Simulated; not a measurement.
## Single-point calculation, with input and output: GdNiSi2 (part 1 of 2)

The run: single-point calculation of GdNiSi2 (disordered cell, 16 atoms in the cell). Method and program: DFT, PBE, plane waves, PAW, Ueff = 5 eV on Ni d, spin-polarised.

The structure derives from a Materials Project entry. Figures and captions count atoms from 1; the log counts them from 0 in places.

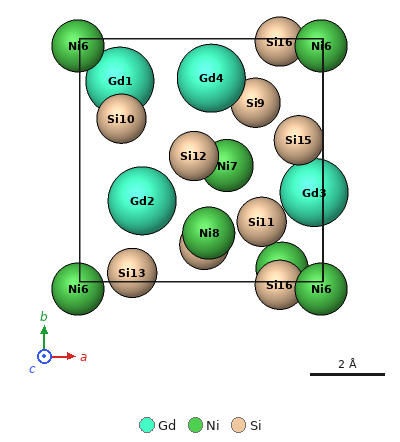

**Figure 1.** The structure as given in the input (spheres-only view of the cell of the calculation, along the c axis; atoms are numbered from 1 in the order of the input). An atom can appear more than once, as a periodic image.

**Input**
```yaml
crystal:
  lattice:
    - [6.6097724703, 0.0, 0.0]
    - [0.0, 6.6097724703, 0.0]
    - [0.0, 0.0, 6.6097724703]
  atoms:
    - { symbol: Gd, position: [0.1648591303, 0.8248007855, 0.1951231665], spin: 7.59 }
    - { symbol: Gd, position: [0.2563911887, 0.3328936805, -0.0717215318], spin: 7.59 }
    - { symbol: Gd, position: [0.9636151361, 0.3669828255, 0.4053102205], spin: 7.59 }
    - { symbol: Gd, position: [0.5408510047, 0.8368891324, 0.849318306], spin: 7.63 }
    - { symbol: Ni, position: [0.8318131698, 0.055526065, 0.1623058391] }
    - { symbol: Ni, position: [0.992438608, -0.0300794059, 0.836438057] }
    - { symbol: Ni, position: [0.605683464, 0.4779622346, 0.1002020038] }
    - { symbol: Ni, position: [0.5302385211, 0.2000218154, 0.5766011588] }
    - { symbol: Si, position: [0.7228803982, 0.7360824933, 0.2937630187] }
    - { symbol: Si, position: [0.17146468, 0.6705866114, 0.6552312896] }
    - { symbol: Si, position: [0.7480855965, 0.2465379082, 0.8600054575] }
    - { symbol: Si, position: [0.4696753953, 0.5168657068, 0.4594366854] }
    - { symbol: Si, position: [0.2155571387, 0.0363592273, 0.5785496786] }
    - { symbol: Si, position: [0.5121421097, 0.1516486358, 0.2261901053] }
    - { symbol: Si, position: [0.9008211605, 0.5818145932, 0.9160171793] }
    - { symbol: Si, position: [0.8225143595, 0.9875113291, 0.5279516935] }
basis:
  ecutwfc: "44.1 Ry"
kpoints:
  mp_grid: { grid: [2, 2, 2] }
hamiltonian:
  xc: pbe
  hubbard: { sites: [{ species: Ni, l: d, u_eff: 5.0 }], double_counting: fll }
scf:
  occupations: { method: gaussian, width: 0.05 }
  lower_state_search: "off"
  mixing: { algorithm: anderson, beta: 0.05 }
output:
  forces: true
  eigenvalues: true
  stress: true
magnetization:
  spin_polarized: true
```

Run on 8 threads of Arm Neoverse V1, 24 GiB of memory available, shared host.

Launch command:
```bash
dft run input.yaml --threads 8 --pin off --max-ram 14336MiB --backend cpu --events-out ev --progress --plain --runs-dir out
```

**Log**
```
Gd: projections on atomic orbitals take those of the free atom [Kr 4d10] 4f7 5s2 5p6 5d1 6s2, of charge +0.00 (hamiltonian.pseudopotentials.projection_atoms); the dataset's partial waves leave at most 2.5e-4 of an orbital's norm unspanned inside its sphere
Ni: projections on atomic orbitals take those of the free atom [Ne] 3s2 3p6 3d8 4s2, of charge +0.00 (hamiltonian.pseudopotentials.projection_atoms); the dataset's partial waves leave at most 1.6e-6 of an orbital's norm unspanned inside its sphere
Si: projections on atomic orbitals take those of the free atom [Ne] 3s2 3p2, of charge +0.00 (hamiltonian.pseudopotentials.projection_atoms); the dataset's partial waves leave at most 6.1e-8 of an orbital's norm unspanned inside its sphere
Engine: dft, aarch64-unknown-linux-gnu
Pseudopotentials: kind: paw
Pseudopotential: Gd, paw, valence charge 18, recommended cutoff 420 eV (normal), Gd.paw
Pseudopotential: Ni, paw, valence charge 18, recommended cutoff 420 eV (normal), Ni.paw
Pseudopotential: Si, paw, valence charge 4, recommended cutoff 420 eV (normal), Si.paw
Functional definition: PBE
  parameter kappa = 0.804
  parameter beta = 0.06672455060314922
  exchange = pbe_x(kappa = kappa, mu = beta*pi^2/3)
  correlation = pbe_c(beta = beta)
Crystal: 16 atoms, lattice volume = 288.775 Å³
Basis set: ecut = 600.0110667240353 eV, 9771 PW (Γ), exchange–correlation on 108×108×108 points (8 copies of the dense FFT grid, shifted against one another)
Bands: 124, of which v1, the nominal top of the filled ones, is band 88 counted from 1 (87 counted from 0)
Symmetry: 1 space group operations
Space group: P1 (ITA 1), of the structure as read, at distance tolerance 6.6e-5 Å
Magnetic group: BNS 1.1 (UNI 1), of the structure as read, at distance tolerance 6.6e-5 Å
k-points: 8
Non-local potential: Gd, projectors of the file, l = 0: 3, l = 1: 2, l = 2: 2, l = 3: 3
Non-local potential: Ni, projectors of the file, l = 0: 3, l = 1: 2, l = 2: 3, l = 3: 1
Non-local potential: Si, projectors of the file, l = 0: 2, l = 1: 2, l = 2: 2
PAW form: soft (Blöchl's): semilocal exchange-correlation on the pseudo side does not see the compensation charge
PAW one-centre angular grid: Gd, 590 points (default); XC on 64 Gauss nodes
PAW one-centre angular grid: Ni, 590 points (default); XC on 64 Gauss nodes
PAW one-centre angular grid: Si, 110 points (default); XC on 64 Gauss nodes
Initial density: superposition of atomic densities (chi_scale 0.1, normalization cell, long waves kept (reshape's long-wave potential 0.03 eV rms))
Starting moments: Σ|m| = 30.4 μB on 4 of 16 sites
Initial wavefunctions: pseudopotential atomic-orbital guess
Functional: x = pbe(κ = 0.804, μ = 0.2195149727645171), c = pbe(β = 0.06672455060314922)
SCF iter   1: F=—  HF=-65759.980831 eV  |F-HF|=—  |Δ(HF+E_count)|=         —  Δρ=1.76e-1 (↑1.46e-1 ↓1.76e-1)  dr2=8.77e0  dr2_m=6.78e1  M=29.819 μB ∫|m|=30.488 μB  β_m=1.00  ethr=3.10e-3  ⟨swp⟩=6.0  Hψ=7835  notcnv=0  defer=10
preconditioner: auto → Kerker (q_TF=auto, 2.512 Å⁻¹)  [metal: Δε(μ)=0.006 eV  Ē_g=8.520 eV  σ=0.050 eV  W_gap=0.07  n_scr=80 (ndim 8)  ℏωp=25.5 eV  f_vac=0.000  D(μ)=10.57/eV (n_scr^D=80)]
spin=Collinear: Kerker preconditioning applied to the charge; magnetization (m = ρ↑ − ρ↓) channel mixes plain (no charge-response kernel on spin).
SCF iter   2: F=—  HF=-65721.192983 eV  |F-HF|=—  |Δ(HF+E_count)|=    3.88e1  Δρ=3.16e-2 (↑1.67e-2 ↓3.16e-2)  dr2=8.23e0  dr2_m=4.08e-1  M=28.457 μB ∫|m|=29.167 μB  β_m=0.05  ethr=3.10e-3  ⟨swp⟩=2.5  Hψ=4408  notcnv=0  defer=249  κ⁻¹=1.0e0(r=1)
SCF iter   3: F=—  HF=-65727.339337 eV  |F-HF|=—  |Δ(HF+E_count)|=    6.15e0  Δρ=2.20e-2 (↑1.43e-2 ↓2.20e-2)  dr2=5.15e0  dr2_m=2.88e-1  M=28.121 μB ∫|m|=28.781 μB  β_m=0.05  ethr=3.10e-3  ⟨swp⟩=2.0  Hψ=2520  notcnv=0  defer=249  κ⁻¹=1.3e-2(r=2)
SCF iter   4: F=—  HF=-65733.331730 eV  |F-HF|=—  |Δ(HF+E_count)|=    5.99e0  Δρ=3.19e-2 (↑1.40e-2 ↓3.19e-2)  dr2=6.84e0  dr2_m=6.23e-1  M=27.312 μB ∫|m|=27.945 μB  β_m=0.05  ethr=2.93e-3  ⟨swp⟩=2.0  Hψ=2779  notcnv=0  defer=254  κ⁻¹=1.3e-3(r=3)
SCF iter   5: F=—  HF=-65738.501445 eV  |F-HF|=—  |Δ(HF+E_count)|=    5.17e0  Δρ=3.43e-2 (↑1.45e-2 ↓3.43e-2)  dr2=7.81e0  dr2_m=6.57e-1  M=27.251 μB ∫|m|=27.879 μB  β_m=0.05  ethr=2.93e-3  ⟨swp⟩=1.6  Hψ=2454  notcnv=0  defer=253  κ⁻¹=3.5e-4(r=4)
SCF iter   6: F=—  HF=-65743.062027 eV  |F-HF|=—  |Δ(HF+E_count)|=    4.56e0  Δρ=2.38e-2 (↑1.47e-2 ↓2.38e-2)  dr2=5.36e0  dr2_m=3.23e-1  M=27.650 μB ∫|m|=28.276 μB  β_m=0.05  ethr=2.93e-3  ⟨swp⟩=1.5  Hψ=1908  notcnv=0  defer=253  κ⁻¹=1.0e-4(r=5)
SCF iter   7: F=—  HF=-65746.355788 eV  |F-HF|=—  |Δ(HF+E_count)|=    3.29e0  Δρ=2.72e-2 (↑1.68e-2 ↓2.72e-2)  dr2=3.73e0  dr2_m=7.24e-1  M=28.113 μB ∫|m|=28.778 μB  β_m=0.05  ethr=2.93e-3  ⟨swp⟩=3.4  Hψ=3090  notcnv=0  defer=253  κ⁻¹=2.0e-6(r=6)
SCF iter   8: F=—  HF=-65748.465161 eV  |F-HF|=—  |Δ(HF+E_count)|=    2.11e0  Δρ=2.21e-2 (↑1.65e-2 ↓2.21e-2)  dr2=2.05e0  dr2_m=6.71e-1  M=28.320 μB ∫|m|=29.003 μB  β_m=0.05  ethr=2.12e-3  ⟨swp⟩=1.8  Hψ=2508  notcnv=0  defer=243  κ⁻¹=2.7e-6(r=7)
SCF iter   9: F=—  HF=-65750.889868 eV  |F-HF|=—  |Δ(HF+E_count)|=    2.42e0  Δρ=2.61e-2 (↑1.66e-2 ↓2.61e-2)  dr2=3.35e0  dr2_m=6.64e-1  M=28.323 μB ∫|m|=29.031 μB  β_m=0.05  ethr=1.16e-3  ⟨swp⟩=3.0  Hψ=2618  notcnv=0  defer=242  κ⁻¹=1.5e-6(r=7)
SCF iter  10: F=—  HF=-65753.237951 eV  |F-HF|=—  |Δ(HF+E_count)|=    2.35e0  Δρ=2.56e-2 (↑1.60e-2 ↓2.56e-2)  dr2=3.41e0  dr2_m=6.04e-1  M=28.358 μB ∫|m|=29.066 μB  β_m=0.05  ethr=1.16e-3  ⟨swp⟩=1.8  Hψ=2339  notcnv=0  defer=245  κ⁻¹=8.0e-6(r=7)
SCF iter  11: F=—  HF=-65755.765015 eV  |F-HF|=—  |Δ(HF+E_count)|=    2.53e0  Δρ=2.71e-2 (↑1.46e-2 ↓2.71e-2)  dr2=4.81e0  dr2_m=3.82e-1  M=28.188 μB ∫|m|=28.862 μB  β_m=0.05  ethr=1.16e-3  ⟨swp⟩=3.4  Hψ=3342  notcnv=0  defer=244  κ⁻¹=4.6e-7(r=7)
SCF iter  12: F=—  HF=-65757.299471 eV  |F-HF|=—  |Δ(HF+E_count)|=    1.53e0  Δρ=2.39e-2 (↑1.41e-2 ↓2.39e-2)  dr2=2.27e0  dr2_m=6.59e-1  M=28.479 μB ∫|m|=29.171 μB  β_m=1.00  ethr=1.16e-3  ⟨swp⟩=2.9  Hψ=4017  notcnv=0  defer=244  κ⁻¹=1.3e-6(r=7)
SCF iter  13: F=—  HF=-65754.962999 eV  |F-HF|=—  |Δ(HF+E_count)|=    2.34e0  Δρ=1.22e-2 (↑9.79e-3 ↓1.22e-2)  dr2=1.81e0  dr2_m=1.56e-2  M=28.318 μB ∫|m|=28.955 μB  β_m=0.05  ethr=1.16e-3  ⟨swp⟩=2.3  Hψ=2591  notcnv=0  defer=244  κ⁻¹=1.2e-5(r=7)
SCF iter  14: F=—  HF=-65756.991695 eV  |F-HF|=—  |Δ(HF+E_count)|=    2.03e0  Δρ=9.14e-3 (↑6.25e-3 ↓9.14e-3)  dr2=9.06e-1  dr2_m=3.20e-2  M=28.310 μB ∫|m|=28.970 μB  β_m=0.05  ethr=1.03e-3  ⟨swp⟩=3.0  Hψ=3667  notcnv=0  defer=244  κ⁻¹=1.0e-5(r=7)
SCF iter  15: F=—  HF=-65758.809755 eV  |F-HF|=—  |Δ(HF+E_count)|=    1.82e0  Δρ=2.06e-2 (↑5.66e-3 ↓2.06e-2)  dr2=1.85e0  dr2_m=2.49e-1  M=27.852 μB ∫|m|=28.470 μB  β_m=0.05  ethr=5.15e-4  ⟨swp⟩=2.5  Hψ=3278  notcnv=0  defer=245  κ⁻¹=2.2e-5(r=7)
SCF iter  16: F=—  HF=-65762.011955 eV  |F-HF|=—  |Δ(HF+E_count)|=    3.20e0  Δρ=2.05e-1 (↑1.35e-2 ↓2.05e-1)  dr2=1.62e2  dr2_m=2.64e1  M=24.310 μB ∫|m|=24.824 μB  β_m=0.04  ethr=5.15e-4  ⟨swp⟩=2.8  Hψ=3779  notcnv=0  defer=242
Mixer restart at iter 16: flushing history
SCF iter  17: F=—  HF=-65761.517709 eV  |F-HF|=—  |Δ(HF+E_count)|=   4.94e-1  Δρ=2.57e-2 (↑6.12e-3 ↓2.57e-2)  dr2=2.74e0  dr2_m=4.49e-1  M=27.934 μB ∫|m|=28.572 μB  β_m=0.05  ethr=5.15e-4  ⟨swp⟩=3.7  Hψ=3875  notcnv=0  defer=270
Mixer restart at iter 17: flushing history
SCF iter  18: F=—  HF=-65762.509810 eV  |F-HF|=—  |Δ(HF+E_count)|=   9.92e-1  Δρ=1.65e-2 (↑6.35e-3 ↓1.65e-2)  dr2=1.11e0  dr2_m=2.27e-1  M=28.257 μB ∫|m|=28.874 μB  β_m=0.20  ethr=5.15e-4  ⟨swp⟩=2.0  Hψ=2760  notcnv=0  defer=260
Mixer restart at iter 18: flushing history
spin-set hold released at iteration 18 (site moments' squared step at or under half its running peak, from the soft ceiling on): the magnetisation degrees of freedom join the quasi-Newton model from the next iteration; the mixer history was flushed
SCF iter  19: F=—  HF=-65763.240154 eV  |F-HF|=—  |Δ(HF+E_count)|=   7.30e-1  Δρ=1.36e-2 (↑5.02e-3 ↓1.36e-2)  dr2=8.23e-1  dr2_m=1.45e-1  M=28.286 μB ∫|m|=28.903 μB  β_m=0.20  ethr=5.15e-4  ⟨swp⟩=1.9  Hψ=2302  notcnv=0  defer=245  κ⁻¹=1.0e0(r=1)
SCF iter  20: F=—  HF=-65765.929372 eV  |F-HF|=—  |Δ(HF+E_count)|=    2.69e0  Δρ=4.47e-3 (↑3.08e-3 ↓4.47e-3)  dr2=2.30e-1  dr2_m=8.39e-3  M=28.254 μB ∫|m|=28.878 μB  β_m=0.20  ethr=4.67e-4  ⟨swp⟩=2.6  Hψ=3229  notcnv=0  defer=245  κ⁻¹=1.5e-3(r=2)
SCF iter  21: F=—  HF=-65767.574616 eV  |F-HF|=—  |Δ(HF+E_count)|=    1.65e0  Δρ=3.33e-3 (↑3.33e-3 ↓3.09e-3)  dr2=1.41e-1  dr2_m=8.82e-3  M=28.227 μB ∫|m|=28.852 μB  β_m=0.20  ethr=1.31e-4  ⟨swp⟩=2.2  Hψ=3270  notcnv=0  defer=241  κ⁻¹=3.9e-4(r=3)
SCF iter  22: F=—  HF=-65770.008901 eV  |F-HF|=—  |Δ(HF+E_count)|=    2.43e0  Δρ=2.92e-3 (↑2.92e-3 ↓1.91e-3)  dr2=8.10e-2  dr2_m=7.96e-3  M=28.229 μB ∫|m|=28.862 μB  β_m=0.20  ethr=7.99e-5  ⟨swp⟩=2.4  Hψ=3370  notcnv=0  defer=241  κ⁻¹=2.5e-5(r=4)
SCF iter  23: F=—  HF=-65770.915570 eV  |F-HF|=—  |Δ(HF+E_count)|=   9.07e-1  Δρ=3.16e-3 (↑3.16e-3 ↓2.96e-3)  dr2=4.11e-2  dr2_m=1.91e-2  M=28.224 μB ∫|m|=28.861 μB  β_m=0.20  ethr=4.60e-5  ⟨swp⟩=2.4  Hψ=3306  notcnv=0  defer=241  κ⁻¹=9.0e-6(r=5)
SCF iter  24: F=—  HF=-65771.063160 eV  |F-HF|=—  |Δ(HF+E_count)|=   1.48e-1  Δρ=1.60e-3 (↑9.95e-4 ↓1.60e-3)  dr2=2.72e-2  dr2_m=1.31e-3  M=28.293 μB ∫|m|=28.932 μB  β_m=0.20  ethr=2.34e-5  ⟨swp⟩=2.4  Hψ=3627  notcnv=0  defer=241  κ⁻¹=1.2e-5(r=6)
SCF iter  25: F=—  HF=-65771.056428 eV  |F-HF|=—  |Δ(HF+E_count)|=   6.73e-3  Δρ=1.99e-3 (↑9.68e-4 ↓1.99e-3)  dr2=2.85e-2  dr2_m=2.95e-3  M=28.307 μB ∫|m|=28.945 μB  β_m=0.20  ethr=1.55e-5  ⟨swp⟩=1.5  Hψ=2002  notcnv=0  defer=241  κ⁻¹=8.3e-6(r=7)
SCF iter  26: F=—  HF=-65771.051814 eV  |F-HF|=—  |Δ(HF+E_count)|=   4.61e-3  Δρ=1.25e-3 (↑8.63e-4 ↓1.25e-3)  dr2=1.47e-2  dr2_m=1.18e-3  M=28.332 μB ∫|m|=28.970 μB  β_m=0.20  ethr=1.55e-5  ⟨swp⟩=2.0  Hψ=2369  notcnv=0  defer=241  κ⁻¹=7.8e-7(r=7)
SCF iter  27: F=—  HF=-65771.052931 eV  |F-HF|=—  |Δ(HF+E_count)|=   1.12e-3  Δρ=1.17e-3 (↑7.74e-4 ↓1.17e-3)  dr2=2.57e-3  dr2_m=2.04e-3  M=28.334 μB ∫|m|=28.973 μB  β_m=0.20  ethr=8.33e-6  ⟨swp⟩=2.2  Hψ=3231  notcnv=0  defer=241  κ⁻¹=1.0e-6(r=7)
SCF iter  28: F=—  HF=-65771.051093 eV  |F-HF|=—  |Δ(HF+E_count)|=   1.84e-3  Δρ=3.60e-4 (↑3.53e-4 ↓3.60e-4)  dr2=1.02e-3  dr2_m=1.11e-4  M=28.326 μB ∫|m|=28.963 μB  β_m=0.20  ethr=1.46e-6  ⟨swp⟩=2.0  Hψ=3193  notcnv=0  defer=241  κ⁻¹=3.5e-6(r=7)
SCF iter  29: F=—  HF=-65771.053208 eV  |F-HF|=—  |Δ(HF+E_count)|=   2.12e-3  Δρ=3.76e-4 (↑2.73e-4 ↓3.76e-4)  dr2=9.25e-4  dr2_m=7.15e-5  M=28.315 μB ∫|m|=28.953 μB  β_m=0.20  ethr=5.82e-7  ⟨swp⟩=2.0  Hψ=2184  notcnv=0  defer=241  κ⁻¹=5.5e-6(r=7)
SCF iter  30: F=—  HF=-65771.054202 eV  |F-HF|=—  |Δ(HF+E_count)|=   9.94e-4  Δρ=2.63e-4 (↑2.63e-4 ↓2.47e-4)  dr2=6.61e-4  dr2_m=1.21e-5  M=28.300 μB ∫|m|=28.937 μB  β_m=0.20  ethr=5.26e-7  ⟨swp⟩=2.4  Hψ=2830  notcnv=0  defer=241  κ⁻¹=8.3e-6(r=7)
SCF iter  31: F=—  HF=-65771.053851 eV  |F-HF|=—  |Δ(HF+E_count)|=   3.51e-4  Δρ=2.81e-4 (↑2.81e-4 ↓2.47e-4)  dr2=4.71e-4  dr2_m=1.01e-4  M=28.295 μB ∫|m|=28.932 μB  β_m=0.20  ethr=3.76e-7  ⟨swp⟩=2.0  Hψ=2578  notcnv=0  defer=241  κ⁻¹=4.4e-5(r=7)
SCF iter  32: F=—  HF=-65771.054877 eV  |F-HF|=—  |Δ(HF+E_count)|=   1.03e-3  Δρ=1.65e-4 (↑1.65e-4 ↓1.23e-4)  dr2=1.60e-4  dr2_m=2.92e-5  M=28.284 μB ∫|m|=28.921 μB  β_m=0.20  ethr=2.68e-7  ⟨swp⟩=2.0  Hψ=3145  notcnv=0  defer=241  κ⁻¹=2.2e-5(r=7)
SCF iter  33: F=—  HF=-65771.054198 eV  |F-HF|=—  |Δ(HF+E_count)|=   6.79e-4  Δρ=1.35e-4 (↑1.35e-4 ↓9.94e-5)  dr2=1.08e-4  dr2_m=1.89e-5  M=28.284 μB ∫|m|=28.922 μB  β_m=0.20  ethr=9.09e-8  ⟨swp⟩=2.0  Hψ=2897  notcnv=0  defer=241  κ⁻¹=4.8e-5(r=7)
SCF iter  34: F=—  HF=-65771.053937 eV  |F-HF|=—  |Δ(HF+E_count)|=   2.61e-4  Δρ=1.23e-4 (↑1.23e-4 ↓8.39e-5)  dr2=7.34e-5  dr2_m=1.87e-5  M=28.287 μB ∫|m|=28.925 μB  β_m=0.20  ethr=6.11e-8  ⟨swp⟩=1.9  Hψ=1877  notcnv=0  defer=241  κ⁻¹=2.8e-4(r=7)
SCF iter  35: F=—  HF=-65771.054959 eV  |F-HF|=—  |Δ(HF+E_count)|=   1.02e-3  Δρ=1.22e-4 (↑1.22e-4 ↓7.88e-5)  dr2=5.65e-5  dr2_m=1.97e-5  M=28.290 μB ∫|m|=28.927 μB  β_m=0.20  ethr=4.17e-8  ⟨swp⟩=2.0  Hψ=2840  notcnv=0  defer=241  κ⁻¹=1.6e-4(r=7)
SCF iter  36: F=—  HF=-65771.055236 eV  |F-HF|=—  |Δ(HF+E_count)|=   2.77e-4  Δρ=9.91e-5 (↑9.91e-5 ↓5.91e-5)  dr2=5.72e-5  dr2_m=8.75e-6  M=28.291 μB ∫|m|=28.928 μB  β_m=0.20  ethr=3.21e-8  ⟨swp⟩=2.5  Hψ=2822  notcnv=0  defer=241  κ⁻¹=2.5e-5(r=7)
SCF iter  37: F=—  HF=-65771.055246 eV  |F-HF|=—  |Δ(HF+E_count)|=   1.02e-5  Δρ=6.35e-5 (↑6.35e-5 ↓5.50e-5)  dr2=4.38e-5  dr2_m=7.07e-7  M=28.292 μB ∫|m|=28.929 μB  β_m=0.20  ethr=3.21e-8  ⟨swp⟩=2.0  Hψ=2552  notcnv=0  defer=241  κ⁻¹=1.8e-5(r=7)
SCF iter  38: F=—  HF=-65771.055259 eV  |F-HF|=—  |Δ(HF+E_count)|=   1.26e-5  Δρ=5.78e-5 (↑5.78e-5 ↓5.20e-5)  dr2=3.04e-5  dr2_m=1.42e-6  M=28.294 μB ∫|m|=28.931 μB  β_m=0.20  ethr=2.49e-8  ⟨swp⟩=2.0  Hψ=2040  notcnv=0  defer=241  κ⁻¹=2.8e-5(r=7)
SCF iter  39: F=—  HF=-65771.055247 eV  |F-HF|=—  |Δ(HF+E_count)|=   1.20e-5  Δρ=4.76e-5 (↑4.27e-5 ↓4.76e-5)  dr2=1.29e-5  dr2_m=3.90e-6  M=28.297 μB ∫|m|=28.934 μB  β_m=0.20  ethr=1.73e-8  ⟨swp⟩=2.0  Hψ=2873  notcnv=0  defer=241  κ⁻¹=7.2e-5(r=7)
SCF iter  40: F=—  HF=-65771.055240 eV  |F-HF|=—  |Δ(HF+E_count)|=   6.95e-6  Δρ=4.45e-5 (↑4.00e-5 ↓4.45e-5)  dr2=8.65e-6  dr2_m=3.89e-6  M=28.297 μB ∫|m|=28.934 μB  β_m=0.20  ethr=7.30e-9  ⟨swp⟩=2.0  Hψ=1975  notcnv=0  defer=241  κ⁻¹=1.4e-4(r=7)
SCF iter  41: F=—  HF=-65771.055262 eV  |F-HF|=—  |Δ(HF+E_count)|=   2.27e-5  Δρ=3.28e-5 (↑3.28e-5 ↓2.48e-5)  dr2=4.92e-6  dr2_m=1.26e-6  M=28.295 μB ∫|m|=28.931 μB  β_m=0.20  ethr=4.92e-9  ⟨swp⟩=2.0  Hψ=2897  notcnv=0  defer=241  κ⁻¹=3.2e-4(r=7)
SCF iter  42: F=—  HF=-65771.055260 eV  |F-HF|=—  |Δ(HF+E_count)|=   2.22e-6  Δρ=2.94e-5 (↑2.94e-5 ↓1.97e-5)  dr2=4.10e-6  dr2_m=6.64e-7  M=28.295 μB ∫|m|=28.931 μB  β_m=0.20  ethr=2.80e-9  ⟨swp⟩=2.0  Hψ=1811  notcnv=0  defer=241  κ⁻¹=1.3e-4(r=7)
SCF iter  43: F=—  HF=-65771.055264 eV  |F-HF|=—  |Δ(HF+E_count)|=   4.17e-6  Δρ=1.97e-5 (↑1.97e-5 ↓1.75e-5)  dr2=2.51e-6  dr2_m=1.68e-7  M=28.295 μB ∫|m|=28.932 μB  β_m=0.20  ethr=2.33e-9  ⟨swp⟩=2.0  Hψ=2596  notcnv=0  defer=241  κ⁻¹=7.0e-5(r=7)
SCF iter  44: F=—  HF=-65771.055264 eV  |F-HF|=—  |Δ(HF+E_count)|=   1.79e-7  Δρ=1.72e-5 (↑1.72e-5 ↓1.70e-5)  dr2=2.22e-6  dr2_m=1.51e-7  M=28.295 μB ∫|m|=28.932 μB  β_m=0.20  ethr=1.43e-9  ⟨swp⟩=1.5  Hψ=1775  notcnv=0  defer=241  κ⁻¹=2.5e-5(r=7)
```

Time and hardware: the run behind this (16 atoms in its input) needed 43 s of wall time on 8 threads of Arm Neoverse V1. The machine was shared, so the time is rough. The program was a development build.
